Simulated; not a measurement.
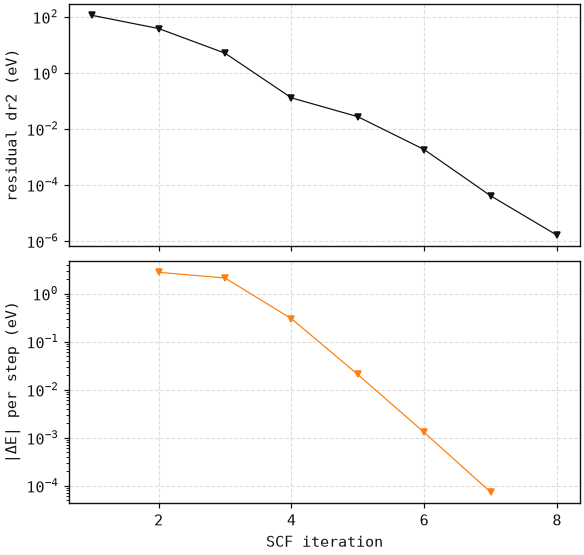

The plot shows the SCF iterations of a calculation: density residual dr2, step-to-step change of the Harris–Foulkes energy. Energy differences below 3 × 10⁻⁶ eV aren't drawn.

Mo$_{2}$W$_{3}$ (5 atoms in the cell), run with an electronic-structure code.

```
crystal:
  lattice:
    - [0.0, 2.1527623717, 10.7511997492]
    - [1.521175553, 0.0, 10.7511997492]
    - [1.521175553, 2.1527623717, 0.0]
  atoms:
    - { symbol: Mo, position: [0.2006976983, 0.2006976983, 0.7993023017] }
    - { symbol: Mo, position: [0.7993023017, 0.7993023017, 0.2006976983] }
    - { symbol: W, position: [0.3990435483, 0.3990435483, 0.6009564517] }
    - { symbol: W, position: [0.0, 0.0, 0.0] }
    - { symbol: W, position: [0.6009564517, 0.6009564517, 0.3990435483] }
basis:
  ecutwfc: 420
kpoints:
  mp_grid: { grid: [14, 14, 14] }
hamiltonian:
  xc: pbe
  pseudopotentials: { kind: paw_fr }
scf:
  occupations: { method: gaussian, width: 0.1 }
output:
  forces: true
  eigenvalues: true
  stress: true
magnetization:
  noncollinear: true
  spin_orbit: true
```

Run as:
```bash
dft run input.yaml --threads 4 --pin off --max-ram 8192MiB --backend cpu --events-out ev --progress --plain --runs-dir out
```

Q: How did this run end?

A: It was still iterating, at step 8, when the time limit ended it. The residual is still falling at the last step (down to 1.6 × 10⁻⁶). From the first spectrum the program read the system as a metal and chose the Kerker preconditioner.

Q: What is the residual at the start and at the end?

A: It starts near 100 and ends near 2 × 10⁻⁶ eV.
